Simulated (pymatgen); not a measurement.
# X-ray and neutron powder patterns of CsHSO₃

CsHSO₃ in the trigonal space group R3m; a = 6.502 Å and c = 8.575 Å (computed by DFT). Both patterns were computed from this one structure by kinematic theory, for Mo Kα radiation (0.7107 Å) and neutrons of 1.622 Å (nuclear scattering alone). The axis Q = 4π sin θ/λ doesn’t depend on the wavelength, so lines of the same planes stand at the same place.

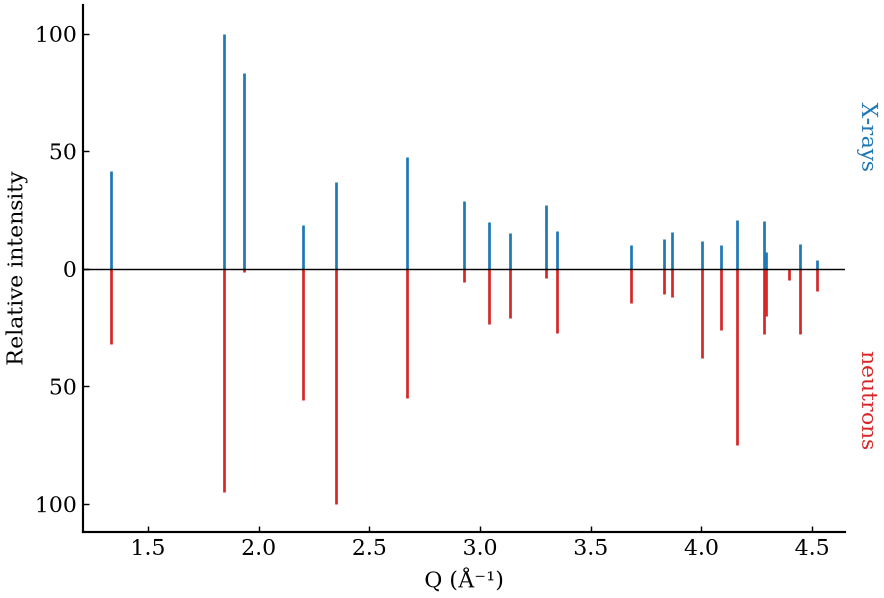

In the range that both cover, (012) (d = 3.411 Å) is the strongest line with X-rays and (021) (d = 2.675 Å) with neutrons. (021) goes from 37 % with X-rays to 100 % with neutrons. (110) goes from 83 % with X-rays to 1 % with neutrons. X-rays scatter from electrons, so Cs with 55 of them outweighs H with 1, and the atoms' scattering falls off towards high Q. Neutrons scatter from nuclei, without such a fall-off, and with scattering lengths that have nothing to do with the number of electrons: 5.4 fm for Cs, 2.8 fm for S, 5.8 fm for O and −3.7 fm for H. The negative sign of H means a phase opposite to that of the other nuclei. Both patterns are scaled to their strongest line in the range shown; lines under about 1 % are missing. Whether CsHSO₃ takes this structure at room conditions isn't tested here.

Run times and hardware (pymatgen, CsHSO3), all on 1 thread of Arm Neoverse V1, shared host:

| run | wall time |
| --- | --- |
| X-ray powder pattern | 1.5 s |
| neutron powder pattern | 1.5 s |
